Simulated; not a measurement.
# AlP: band edges and thermopower

AlP in the hexagonal space group P6₃mc, with a = 3.835 Å and c = 6.299 Å. Bands from the unnamed code (LDA, 18 × 18 × 10 k-points) were interpolated to a fine mesh. The Boltzmann equation is solved for rigid bands with a constant relaxation time τ. The cell was relaxed with the same functional.

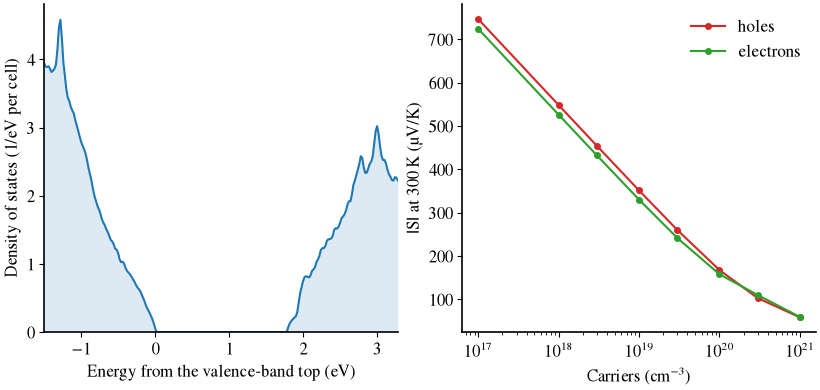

The computed gap is 1.79 eV; gaps from LDA are as a rule too small. Within 0.3 eV of the edges of the gap the cell has 0.14 states below and 0.14 above, both spins counted. The two edges are alike, and so is |S|: 168 µV/K for holes and 158 µV/K for electrons at 10²⁰ cm⁻³. AlP normally takes another structure (F4̄3m).

Measured cost of this study's runs, whether or not they are used above (unnamed code, LDA, AlP, 4 atoms, cutoff 420 eV), all on 2 threads of Intel Xeon Platinum 8375C at 2.90GHz (Ice Lake), shared host:

| run | k-mesh | dense mesh | runs | wall time |
| --- | --- | --- | --- | --- |
| SCF | 6×6×4 | – | 1 | 1.1 s |
| cell relaxation | 9×9×4 | – | 2 | 5.1 to 7.4 s each |
| SCF, dense-mesh levels and bands, from a saved state | 9×9×4 | 18×18×10 | 1 | 11 s |
| SCF and states at listed k-points, from a saved state | 9×9×4 | – | 3 | 3.1 to 9.2 s each |
